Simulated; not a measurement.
**Hf2Cu: single-point calculation**

Hf2Cu (I4/mmm, 3 atoms in the cell), computed with DFT PBE, scalar-relativistic, plane waves, PAW; levels and slopes on a dense k mesh at the converged density, no spin polarisation.

The structure derives from an entry of the Crystallography Open Database. Figures and captions count atoms from 1; the log counts them from 0 in places.

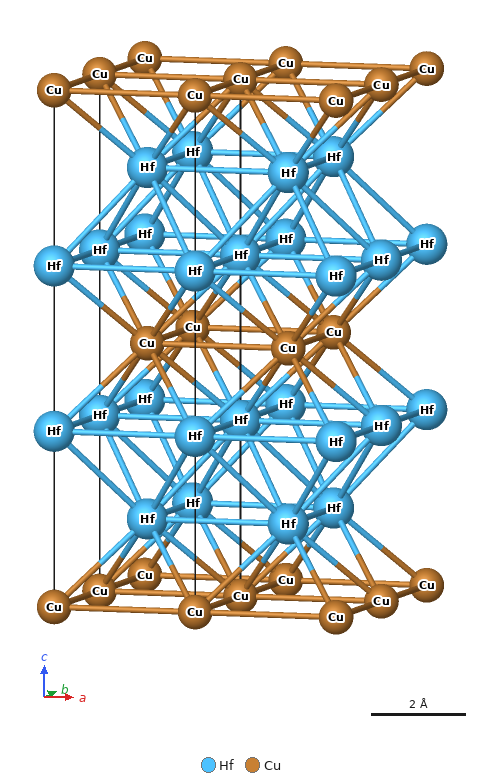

Fig. 1: The input geometry (ball-and-stick view of the cell 2 times as large as that of the calculation, set on its symmetry axes, repeated 2 × 2 × 1, seen slightly off an axis). Near neighbours in the crystal (not all of them lie inside the picture): Hf has 4 Cu at 2.86 Å and 8 Hf at 3.01 to 3.17 Å; Cu has 4 Cu at 3.17 Å and 8 Hf at 2.86 Å.

The input
```yaml
crystal:
  lattice:
    - [-1.58475, 1.58475, 5.56665]
    - [1.58475, -1.58475, 5.56665]
    - [1.58475, 1.58475, -5.56665]
  atoms:
    - { symbol: Hf, position: [0.34, 0.34, 0.0] }
    - { symbol: Hf, position: [0.66, 0.66, 0.0] }
    - { symbol: Cu, position: [0.0, 0.0, 0.0] }
basis:
  ecutwfc: 420
kpoints:
  mp_grid: { grid: [18, 18, 18] }
hamiltonian:
  xc: pbe
scf:
  occupations: { method: gaussian, width: 0.05 }
output:
  forces: true
  eigenvalues: true
  eigenstates:
    nscf_kmesh: { grid: [24, 24, 24] }
    top_band: c6
    de_dk: true
    localisation: true
  stress: true
checkpoint:
  write: ck
  compress: false
  write_wavefunctions: false
  write_every: 100000
```

Launch command:
```bash
dft run input.yaml --threads 1 --pin off --max-ram 3072MiB --backend cpu --events-out ev --progress --plain --runs-dir out
```

The program's output
```
basis.fft_grid_basis auto: the FFT boxes are laid along the combinations [[1, 0, 1], [0, 1, 1], [0, 0, 1]] of the cell's own vectors, 3.170, 3.170 and 6.001 Å long. The dense box has 24×24×45 points. Along the cell's own vectors, as sized, it would have 45×45×45, 3.52 times as many. Of the 16 symmetry operations that the crystal satisfies within crystal.symmetry.tolerance (time reversal apart; of a slab, those that keep its plane) the dense box along the cell's own vectors carries 16, and the one as laid loses 12 of those. basis.fft_grid_basis: typed keeps the cell's own vectors: state it where this run's energies or levels are differenced outside the engine with another run's, or held beside a run that keeps those vectors.
Engine: dft, aarch64-unknown-linux-gnu
Pseudopotentials: kind: paw
Pseudopotential: Hf, paw, valence charge 26, recommended cutoff 420 eV (normal), Hf.paw
Pseudopotential: Cu, paw, valence charge 19, recommended cutoff 420 eV (normal), Cu.paw
Functional definition: PBE
  parameter kappa = 0.804
  parameter beta = 0.06672455060314922
  exchange = pbe_x(kappa = kappa, mu = beta*pi^2/3)
  correlation = pbe_c(beta = beta)
Crystal: 3 atoms, lattice volume = 55.921 Å³
Basis set: ecut = 420 eV, 1087 PW (Γ), FFT grids on a1+a3, a2+a3, a3, exchange–correlation on 48×48×90 points (8 copies of the dense FFT grid, shifted against one another)
Bands: 43, of which v1, the nominal top of the filled ones, is band 36 counted from 1 (35 counted from 0)
Symmetry: 16 space group operations
Space group: I4/mmm (ITA 139), of the structure as read, at distance tolerance 3.8e-5 Å
k-points: 480 of 5832
Non-local potential: Hf, projectors of the file, l = 0: 3, l = 1: 2, l = 2: 2, l = 3: 3
Non-local potential: Cu, projectors of the file, l = 0: 3, l = 1: 2, l = 2: 3, l = 3: 1
PAW form: soft (Blöchl's): semilocal exchange-correlation on the pseudo side does not see the compensation charge
PAW one-centre angular grid: Hf, 590 points (default); XC on 64 Gauss nodes
PAW one-centre angular grid: Cu, 590 points (default); XC on 64 Gauss nodes
Initial density: superposition of atomic densities (neutral atoms: chi_scale 0, normalization atom), corrected by the library's trained network
Initial wavefunctions: pseudopotential atomic-orbital guess
Functional: x = pbe(κ = 0.804, μ = 0.2195149727645171), c = pbe(β = 0.06672455060314922)
SCF iter   1: F=—  HF=-38068.354507 eV  |F-HF|=—  |Δ(HF+E_count)|=         —  Δρ=6.68e-3  dr2=4.24e-2  ethr=1.77e-3  ⟨swp⟩=5.7  Hψ=65298  notcnv=0  defer=115
preconditioner: auto → Kerker (q_TF=auto, 2.839 Å⁻¹)  [metal: Δε(μ)=0.007 eV  Ē_g=15.805 eV  σ=0.050 eV  W_gap=0.08  n_scr=24 (ndim 8)  ℏωp=38.1 eV  f_vac=0.000  D(μ)=1.38/eV (n_scr^D=10)]
SCF iter   2: F=—  HF=-38068.351676 eV  |F-HF|=—  |Δ(HF+E_count)|=   2.83e-3  Δρ=2.80e-3  dr2=1.37e-2  ethr=5.97e-5  ⟨swp⟩=1.9  Hψ=26494  notcnv=0  defer=246
SCF iter   3: F=—  HF=-38068.350364 eV  |F-HF|=—  |Δ(HF+E_count)|=   1.31e-3  Δρ=2.27e-3  dr2=5.55e-3  ethr=1.92e-5  ⟨swp⟩=2.0  Hψ=23703  notcnv=0  defer=246
SCF iter   4: F=—  HF=-38068.349646 eV  |F-HF|=—  |Δ(HF+E_count)|=   7.18e-4  Δρ=4.45e-4  dr2=1.65e-4  ethr=7.81e-6  ⟨swp⟩=2.0  Hψ=23135  notcnv=0  defer=246
SCF iter   5: F=—  HF=-38068.349674 eV  |F-HF|=—  |Δ(HF+E_count)|=   2.77e-5  Δρ=3.11e-4  dr2=4.49e-5  ethr=2.32e-7  ⟨swp⟩=2.2  Hψ=34971  notcnv=0  defer=246
SCF iter   6: F=—  HF=-38068.349613 eV  |F-HF|=—  |Δ(HF+E_count)|=   6.07e-5  Δρ=9.47e-5  dr2=5.17e-6  ethr=6.32e-8  ⟨swp⟩=2.4  Hψ=35476  notcnv=0  defer=246
SCF iter   7: F=—  HF=-38068.349609 eV  |F-HF|=—  |Δ(HF+E_count)|=   4.53e-6  Δρ=4.32e-5  dr2=1.13e-6  ethr=7.27e-9  ⟨swp⟩=2.2  Hψ=36337  notcnv=0  defer=246
SCF iter   8: F=—  HF=-38068.349609 eV  |F-HF|=—  |Δ(HF+E_count)|=   8.81e-8  Δρ=1.16e-5  dr2=5.72e-8  ethr=1.59e-9  ⟨swp⟩=2.0  Hψ=34678  notcnv=0  defer=246
SCF iter   9: F=—  HF=-38068.349609 eV  |F-HF|=—  |Δ(HF+E_count)|=   5.46e-9  Δρ=1.86e-6  dr2=2.43e-9  ethr=8.06e-11  ⟨swp⟩=2.5  Hψ=35696  notcnv=0  defer=246
SCF iter  10: F=—  HF=-38068.349609 eV  |F-HF|=—  |Δ(HF+E_count)|=   2.12e-9  Δρ=4.60e-7  dr2=1.19e-10  ethr=3.42e-12  ⟨swp⟩=2.4  Hψ=36800  notcnv=0  defer=246
SCF iter  11: F=—  HF=-38068.349609 eV  |F-HF|=—  |Δ(HF+E_count)|=    0.00e0  Δρ=2.14e-7  dr2=1.92e-11  ethr=1.00e-12  ⟨swp⟩=2.3  Hψ=35274  notcnv=0  defer=246
SCF iter  12: F=-38068.349609 eV  HF=-38068.349609 eV  |F-HF|=0.00e0  |Δ(HF+E_count)|=    0.00e0  Δρ=7.64e-8  dr2=3.03e-12  ethr=1.00e-12  ⟨swp⟩=5.2  Hψ=175605  notcnv=0
SCF 1 converged in 12 iterations: F = -38068.349609 eV  dr2 = 3.03e-12
  Residual-converged pass: ⟨swp⟩=1.1  Hψ=22911  notcnv=0  max |occ|·‖R‖ = 7.1e-9 eV (tolerance 1.0e-8 eV)  dr2=3.03e-12  dr2_onsite=2.38e-12  max |Δocc| = 5.3e-13
  greatest PAW one-centre occupation: 1.000 electrons in one spin orbital (limit 2), on the Cu atom at site 2 (counted from 0), in its partial waves of l = 0
```

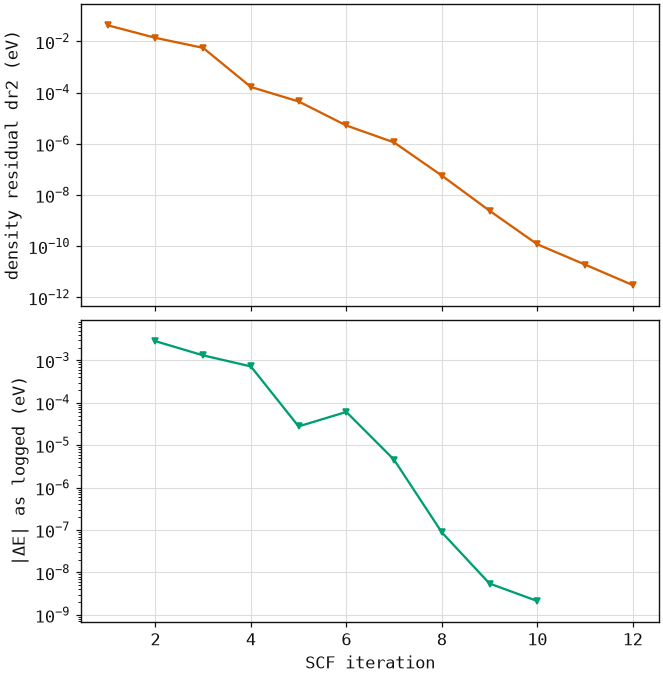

Fig. 2: Convergence of the self-consistent field: density residual dr2 and size of the energy change against the SCF iteration. The residual falls at every step.

```
NSCF: frozen V_eff on 1063 k-points
SCF converged after 12 iterations
Free energy (F): -38068.349609 eV
Harris-Foulkes:  -38068.349609 eV  (|F-HF|=0.00e0)
Internal energy: -38068.347888 eV  (E = F + TS)
E sigma→0 (E₀):  -38068.348748 eV
Entropy (-TS):   -0.001721 eV (-0.574 meV/atom)
Fermi energy:    19.490655 eV
--- Per-component energies (eV) ---
  E_band       = -263.105800
  E_kinetic    = 1149.053881
  E_local      = -14121.637893  (includes V_loc(G=0)·N_el)
  E_nonlocal   = -2102.897189
  E_hartree    = 6532.218409
  E_xc         = -690.748177
  E_vxc        = -649.212239  (∫ρ·V_xc dr)
  E_paw        = -15515.568888  (= ΣΔE_a)
  E_vpaw       = 2397.150636  (= ΣTr[D̂ρ^β])
  E_aug_tail   = 0.000271  (compensation charges beyond the density's cutoff)
  E_ewald      = -13318.768303
  E_smearing   = -0.001721  (= −TS)
  E_closure    = -0.000000  (closes the sum)
  Σ components = -38068.349609   (vs F -38068.349609, Δ=0.00e0)
--- Forces (eV/Å), atoms counted from 1 ---
  atom   1  Hf    -0.00000000     0.00000000     0.70982539
  atom   2  Hf     0.00000000     0.00000000    -0.70982539
  atom   3  Cu     0.00000000     0.00000000     0.00000000
  max |Σ_I F_I| component: 2.22e-16 eV/Å
--- Stress (GPa, compression-positive) ---
        2.041232       0.000000      -0.000000
        0.000000       2.041232       0.000000
       -0.000000      -0.000000       2.522729
  P = ⅓ Tr σ = 2.2017 GPa (22.017 kbar)
--- Band table (eV; the first three rows and the last of 480) ---
  k-point 0: bands = ["-93.5878", "-50.9676", "-50.9676", "-50.8982", "-42.3640", "-42.2827", "-11.3304", "-10.9344", "-10.9344", "-10.7404", "-10.6712", "-10.6712", "7.6818", "7.6975", "7.6975", "7.6992", "7.7124", "7.7172", "7.7192", "7.7192", "7.7375", "7.7433", "7.7433", "7.7580", "7.7580", "7.7635", "11.5727", "15.5782", "15.6715", "15.6820", "16.3580", "16.3580", "16.5040", "17.6098", "18.4371", "20.2541", "21.7566", "21.7566", "22.5972", "22.7660", "22.9437", "22.9437", "23.6346"]
  k-point 1: bands = ["-93.5877", "-50.9677", "-50.9677", "-50.8982", "-42.3615", "-42.2827", "-11.3260", "-10.9563", "-10.9485", "-10.7254", "-10.6888", "-10.6807", "7.6833", "7.6958", "7.6981", "7.6999", "7.7143", "7.7167", "7.7186", "7.7189", "7.7383", "7.7424", "7.7431", "7.7564", "7.7569", "7.7632", "11.7038", "15.6190", "15.7000", "15.7550", "16.3335", "16.3977", "16.4850", "17.7012", "18.3864", "20.2529", "21.4490", "21.6916", "22.0129", "22.9466", "23.0446", "23.1486", "24.1244"]
  k-point 2: bands = ["-93.5877", "-50.9680", "-50.9679", "-50.8981", "-42.3546", "-42.2826", "-11.3146", "-11.0026", "-10.9888", "-10.7374", "-10.7078", "-10.6986", "7.6877", "7.6938", "7.6999", "7.7001", "7.7156", "7.7165", "7.7180", "7.7184", "7.7405", "7.7412", "7.7428", "7.7522", "7.7540", "7.7620", "12.0859", "15.7327", "15.7543", "15.9248", "16.2749", "16.4257", "16.5784", "17.9453", "18.2399", "20.2318", "21.0095", "21.4347", "21.5345", "22.6551", "22.9765", "23.6070", "24.9919"]
  k-point 479: bands = ["-93.5878", "-50.9676", "-50.9676", "-50.8982", "-42.3618", "-42.2849", "-11.2586", "-10.9390", "-10.9390", "-10.8193", "-10.6663", "-10.6663", "7.6780", "7.6987", "7.6987", "7.7012", "7.7100", "7.7190", "7.7190", "7.7217", "7.7389", "7.7389", "7.7419", "7.7614", "7.7617", "7.7617", "13.0145", "13.3725", "15.4172", "15.5358", "16.3601", "16.3601", "16.5082", "17.9634", "18.4854", "20.0861", "20.9637", "20.9637", "23.1780", "23.5882", "24.8486", "24.9946", "24.9946"]
--- Fermi surface from the table of eigenstates, both spin states counted (twice the sheets' area in a run without spin) ---
  How far the three rows differ hints at the mesh's error and does not bound it.
  reading                E - E_F (eV)   area (Å⁻²)  resistivity times mean free path along x, y, z (Ω·m²), under one mean free path over the surface
  by tetrahedra                0.0052       15.902  1.7504e-15  1.7504e-15  2.3929e-15
  by the states' slopes        0.0054       17.416  1.6529e-15  1.6529e-15  2.0039e-15
  on every second point       -0.0027       15.331  1.7836e-15  1.7836e-15  2.6104e-15
```

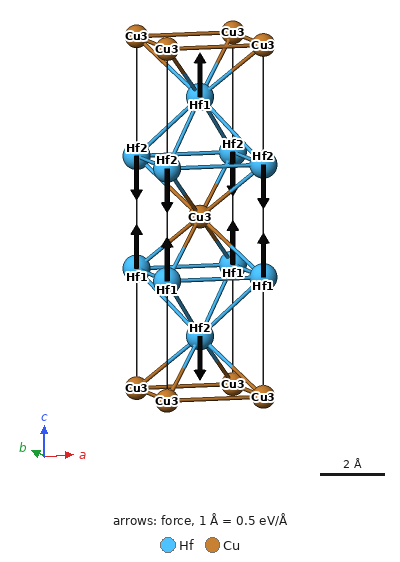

Fig. 3: Forces on the atoms as black arrows (ball-and-stick view of the cell 2 times as large as that of the calculation, set on its symmetry axes, seen slightly off an axis; atoms are numbered from 1 in the order of the input). The largest act on Hf1, Hf2 (0.71 eV/Å). The geometry is not a stationary point of this energy.

Results in brief

| quantity | value |
| --- | --- |
| outcome | converged |
| space group (tolerance 0.01 Å) | I4/mmm (139) |
| electrons treated | 71 |
| free energy | −38068.3496 eV |
| Fermi energy | 19.491 eV |
| pressure | 2.20 GPa |
| largest force (length of the vector) | 0.710 eV/Å |
| hardware | 1 thread of Arm Neoverse V1, 24 GiB of memory available, shared host |
| wall time | 3.3 min |
| peak memory | 1.3 GiB |

Notes

Spin–orbit coupling is left out, which matters for Hf.
